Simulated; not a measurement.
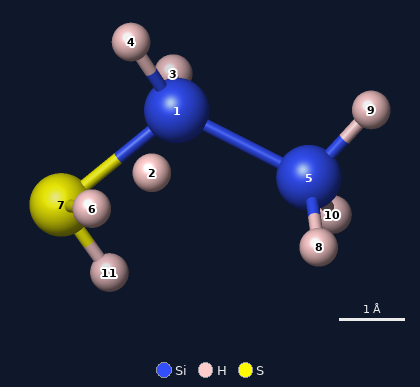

Figure 1. The starting structure (ball-and-stick view, seen at a tilt; atoms are numbered from 1 in the order of the input). Bond lengths as drawn: H–S 1.33 to 1.55 Å, H–Si 1.46 to 1.50 Å, Si–Si 2.30 Å and S–Si 2.36 Å.

## Geometry relaxation of Si2H8S (part 1 of 2)

System: Si2H8S.
Method: RKS PBE0-D4/def2-SVP.

The input holds or restrains some coordinates. Forces given for the steps count only the free coordinates. Figures and captions count atoms from 1; the log counts them from 0 in places.

### What the program printed
```
Functional definition: PBE0
  name "PBE0"
  cite "Adamo & Barone, J. Chem. Phys. 110, 6158 (1999) doi:10.1063/1.478522"
  cite "Perdew, Burke & Ernzerhof, Phys. Rev. Lett. 77, 3865 (1996) doi:10.1103/PhysRevLett.77.3865"
  parent pbe
  parameter a = 0.25
  parameter kappa = 0.804
  parameter beta = 0.06672455060314922
  exchange = (1 - a)*pbe_x(kappa = kappa, mu = beta*pi^2/3) + a*exact_x
  correlation = pbe_c(beta = beta)
965 factors; integrals over basis functions are off by at most 4.5e-4 eV
mean field evaluation 1: about -26698.3746 eV, gradient 1.1e1 eV
mean field evaluation 2: about -26698.7469 eV, gradient 6.3e0 eV
mean field evaluation 4: about -26698.9157 eV, gradient 4.3e-1 eV
mean field evaluation 8: about -26698.9141 eV, gradient 2.1e-2 eV
mean field -26698.91408115 eV, -981.1669953082 hartree, gradient 1.5e-5 eV, S^2 0.000000; 0 other end points of the search recorded, 0 dependent functions left out
the calculation of the forces begins
reference -26698.91410907 eV, -981.1669963345 hartree; 26, 26 occupied and 68, 68 virtual orbitals, 965 factors
relax step   1: F+E_penalty+E_count = -26699.14767750 eV  Δ(F+E_penalty+E_count) = +0.000e0 eV  max|allowed force component| = 8.315e-1 eV/Å  Δτ_max = 0.0000 Å  (24 SCF iters, accepted)
  distance Si 0 - S 6 held at 2.357321 Å   reaction = +9.5724e-1 eV/Å
  distance H 1 - H 5 held at 1.261196 Å   reaction = +1.0052e0 eV/Å
  distance Si 0 - H 1 held at 1.975146 Å   reaction = +1.0757e-1 eV/Å
  distance H 5 - S 6 held at 1.548383 Å   reaction = -8.3050e-1 eV/Å
these checks for a lower state are left out or cut short: starts, cluster_reference, orbital_swaps, neighbouring_geometries, increment
965 factors; integrals over basis functions are off by at most 5.8e-4 eV
mean field evaluation 16: about -26698.7773 eV, gradient 1.0e1 eV
mean field -26699.04489066 eV, -981.1718024692 hartree, gradient 9.9e-6 eV, S^2 0.000000; 0 other end points of the search recorded, 0 dependent functions left out
[... from here on the field's lines of each further geometry are left out, up to the last ...]
relax step   2: F+E_penalty+E_count = -26699.27731013 eV  Δ(F+E_penalty+E_count) = -1.296e-1 eV  max|allowed force component| = 5.472e-1 eV/Å  Δτ_max = 0.2170 Å  (26 SCF iters, accepted)
relax step   3: F+E_penalty+E_count = -26699.33989864 eV  Δ(F+E_penalty+E_count) = -6.259e-2 eV  max|allowed force component| = 1.976e-1 eV/Å  Δτ_max = 0.0965 Å  (23 SCF iters, accepted)
relax step   4: F+E_penalty+E_count = -26699.34774907 eV  Δ(F+E_penalty+E_count) = -7.850e-3 eV  max|allowed force component| = 3.050e-1 eV/Å  Δτ_max = 0.0827 Å  (23 SCF iters, accepted)
relax step   5: F+E_penalty+E_count = -26699.35147811 eV  Δ(F+E_penalty+E_count) = -3.729e-3 eV  max|allowed force component| = 2.170e-1 eV/Å  Δτ_max = 0.0545 Å  (23 SCF iters, accepted)
relax step   6: F+E_penalty+E_count = -26699.36248355 eV  Δ(F+E_penalty+E_count) = -1.101e-2 eV  max|allowed force component| = 3.538e-1 eV/Å  Δτ_max = 0.1999 Å  (25 SCF iters, accepted)
relax step   7: F+E_penalty+E_count = -26699.38694458 eV  Δ(F+E_penalty+E_count) = -2.446e-2 eV  max|allowed force component| = 2.089e-1 eV/Å  Δτ_max = 0.2000 Å  (25 SCF iters, accepted)
relax step   8: F+E_penalty+E_count = -26699.41411914 eV  Δ(F+E_penalty+E_count) = -2.717e-2 eV  max|allowed force component| = 1.215e-1 eV/Å  Δτ_max = 0.1999 Å  (25 SCF iters, accepted)
relax step   9: F+E_penalty+E_count = -26699.42531452 eV  Δ(F+E_penalty+E_count) = -1.120e-2 eV  max|allowed force component| = 3.040e-1 eV/Å  Δτ_max = 0.1950 Å  (25 SCF iters, accepted)
relax step  10: F+E_penalty+E_count = -26699.44068529 eV  Δ(F+E_penalty+E_count) = -1.537e-2 eV  max|allowed force component| = 2.999e-2 eV/Å  Δτ_max = 0.0906 Å  (23 SCF iters, accepted)
relax step  11: F+E_penalty+E_count = -26699.43952314 eV  Δ(F+E_penalty+E_count) = +1.162e-3 eV  max|allowed force component| = 7.742e-2 eV/Å  Δτ_max = 0.0441 Å  (23 SCF iters, rejected (line search))
relax step  12: F+E_penalty+E_count = -26699.44120220 eV  Δ(F+E_penalty+E_count) = -5.169e-4 eV  max|allowed force component| = 2.699e-2 eV/Å  Δτ_max = 0.0215 Å  (23 SCF iters, accepted)
the calculation of the forces begins
reference -26699.20505948 eV, -981.1776885647 hartree; 26, 26 occupied and 68, 68 virtual orbitals, 965 factors
relax step  13: F+E_penalty+E_count = -26699.44134667 eV  Δ(F+E_penalty+E_count) = -1.445e-4 eV  max|allowed force component| = 2.316e-2 eV/Å  Δτ_max = 0.0404 Å  (23 SCF iters, accepted)
  distance Si 0 - S 6 held at 2.357321 Å   reaction = +3.7866e-1 eV/Å
  distance H 1 - H 5 held at 1.261196 Å   reaction = +1.2457e0 eV/Å
  distance Si 0 - H 1 held at 1.975146 Å   reaction = -6.3309e-2 eV/Å
  distance H 5 - S 6 held at 1.548383 Å   reaction = -6.9366e-1 eV/Å
965 factors; integrals over basis functions are off by at most 6.4e-4 eV
mean field evaluation 96: about -26699.2050 eV, gradient 5.2e-3 eV
```

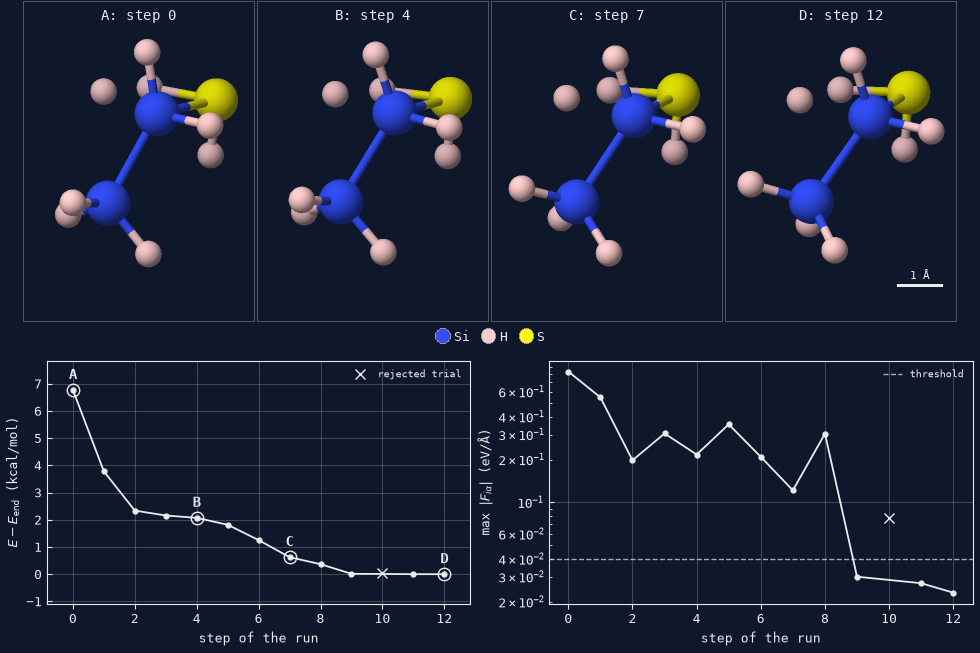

Figure 2. Frames of the restrained relaxation (ball-and-stick view, seen at an oblique angle) above the curves, on which the letters mark them (the first geometry is step 0 here and step 1 in the log).

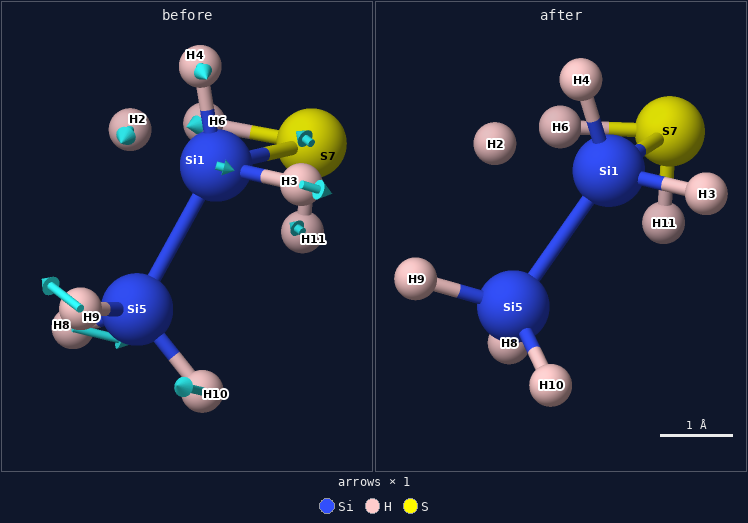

Figure 3. Before (left) and after (right) the restrained relaxation, at one scale (ball-and-stick view, seen at an oblique angle). The teal arrows give the displacements, at true length. H9 moves most after the best rigid fit: 1.02 Å. By element the largest moves are H 1.02 Å, S 0.36 Å, Si 0.27 Å. Among the contacts that change: Si1–H4 1.455 → 1.489 Å, Si5–H10 1.470 → 1.501 Å, Si1–Si5 2.303 → 2.330 Å, S7–H11 1.327 → 1.353 Å. Among the angles that change: H4–Si1–Si5 139.3° → 122.5°, Si1–Si5–H8 115.8° → 105.9°, H4–Si1–S7 99.8° → 107.1°. After 12 geometry steps the energy has fallen by 6.77 kcal/mol. The largest force component goes from 0.83 to 0.023 eV/Å. The line search rejected the trial step at point 10 (counted from 0) and went back. (Atoms are counted from 1 in the order of the input.)

```
mean field -26699.20503190 eV, -981.1776875512 hartree, gradient 2.0e-5 eV, S^2 0.000000; 1 other end points of the search recorded, 0 dependent functions left out
the calculation of the forces begins
reference -26699.20505948 eV, -981.1776885647 hartree; 26, 26 occupied and 68, 68 virtual orbitals, 965 factors
Total energy: -26699.44137425 eV, -981.1863729725 hartree
Atom 0 at    -0.787542     0.285959    -0.575883 Å, force     0.195073    -0.158780    -0.262861 eV/Å
Atom 1 at    -0.530209    -1.414811     0.394870 Å, force     0.494299    -0.349157    -1.077981 eV/Å
Atom 2 at    -0.767896     1.490415    -1.501427 Å, force    -0.005773    -0.016116    -0.003904 eV/Å
Atom 3 at    -2.213314    -0.143760    -0.553426 Å, force     0.004788    -0.007404    -0.009298 eV/Å
Atom 4 at     0.401444     0.782754     1.365012 Å, force     0.012453     0.001091     0.020862 eV/Å
Atom 5 at    -0.030791    -1.710145    -0.724940 Å, force    -0.670297     0.018289     1.719769 eV/Å
Atom 6 at     0.334047    -1.113032    -2.106185 Å, force    -0.006170     0.500692    -0.365449 eV/Å
Atom 7 at     1.708101     0.059014     1.242244 Å, force    -0.017473     0.011927     0.001570 eV/Å
Atom 8 at    -0.356785     0.259875     2.540546 Å, force     0.010123     0.010475    -0.013945 eV/Å
Atom 9 at     0.693644     2.241932     1.563698 Å, force    -0.001573    -0.016267    -0.002536 eV/Å
Atom 10 at     1.549501    -0.738301    -1.644310 Å, force    -0.015452     0.005251    -0.006227 eV/Å
Dipole moment:     0.230512     0.021346    -0.144476 e Å
```

### Trajectory as extended XYZ (Å, eV, eV/Å), 13 frames, from step=1 to step=13
```
11
Properties=species:S:1:pos:R:3:forces:R:3 step=1 energy=-26699.14768
Si   -0.8829    0.1263   -0.3654    0.9434  -0.6940  -1.2502
H    -0.3894   -1.7306    0.0924    0.4470  -0.0843  -0.7010
H    -1.1341    1.4256   -1.0757    0.0550   0.4926  -0.0228
H    -2.1737   -0.4990   -0.6120   -0.6824  -0.3544   0.2950
Si    0.4361    0.7692    1.4098   -0.0133  -0.1419   0.2140
H     0.1419   -1.7766   -1.0505   -0.7521  -0.0157   1.6011
S     0.3394   -0.7413   -2.1848   -0.5947   0.4064  -0.7011
H     1.2824   -0.2777    1.9889    0.2043  -0.5112   0.1070
H    -0.4924    1.2420    2.4368   -0.4072   0.2454   0.5174
H     1.3355    1.8815    1.0732    0.1915   0.4536  -0.3357
H     1.5374   -0.4195   -1.7125    0.6086   0.2036   0.2763
11
Properties=species:S:1:pos:R:3:forces:R:3 step=2 energy=-26699.27731
Si   -0.8208    0.0694   -0.4567   -0.1604   0.2207  -0.0584
H    -0.3313   -1.7352    0.1795    0.3025   0.3727  -1.6061
H    -1.0524    1.4499   -1.0740   -0.0003  -0.1291  -0.1235
H    -2.1920   -0.5302   -0.4881    0.1199   0.0383   0.0273
Si    0.3985    0.7421    1.4269    0.0573  -0.0199  -0.1569
H     0.0416   -1.5873   -1.0162   -0.2480  -1.1606   2.0230
S     0.4011   -0.7776   -2.2861   -0.2477   0.6762  -0.3572
H     1.2367   -0.3594    1.9672    0.0946  -0.0667   0.0916
H    -0.5141    1.2579    2.4839   -0.1162   0.0269   0.0852
H     1.2725    1.8693    0.9768    0.0660   0.0404   0.0353
H     1.5604   -0.3990   -1.7130    0.1323   0.0012   0.0397
11
Properties=species:S:1:pos:R:3:forces:R:3 step=3 energy=-26699.33990
Si   -0.8408    0.0956   -0.4401    0.1462  -0.1198  -0.3127
H    -0.4099   -1.7473    0.1248    0.6469   0.2631  -1.2537
H    -1.0787    1.4458   -1.1112    0.0182  -0.0377   0.0112
H    -2.1962   -0.5230   -0.4663   -0.0218   0.0512   0.0271
Si    0.4111    0.7499    1.4339   -0.0166  -0.0179  -0.0953
H     0.1129   -1.6477   -1.0185   -0.7131  -0.7786   1.8295
S     0.3896   -0.7626   -2.2585   -0.1005   0.5822  -0.3257
H     1.2590   -0.3432    1.9842    0.0293  -0.0552   0.0188
H    -0.5143    1.2540    2.4900   -0.0619   0.0142   0.0561
H     1.2853    1.8834    0.9992    0.0349   0.0301   0.0098
H     1.5823   -0.4049   -1.7373    0.0384   0.0684   0.0347
```

Run time: the PBE0-D4/def2-SVP run behind this (11 atoms in its input) took 15 s (wall time) on 4 threads of Arm Neoverse V1. The command was `dft run in.yaml --threads 4 --pin off --events-out ev --progress --plain --max-ram 9574MiB`. The host was shared, so the time is rough. The program was a development build.
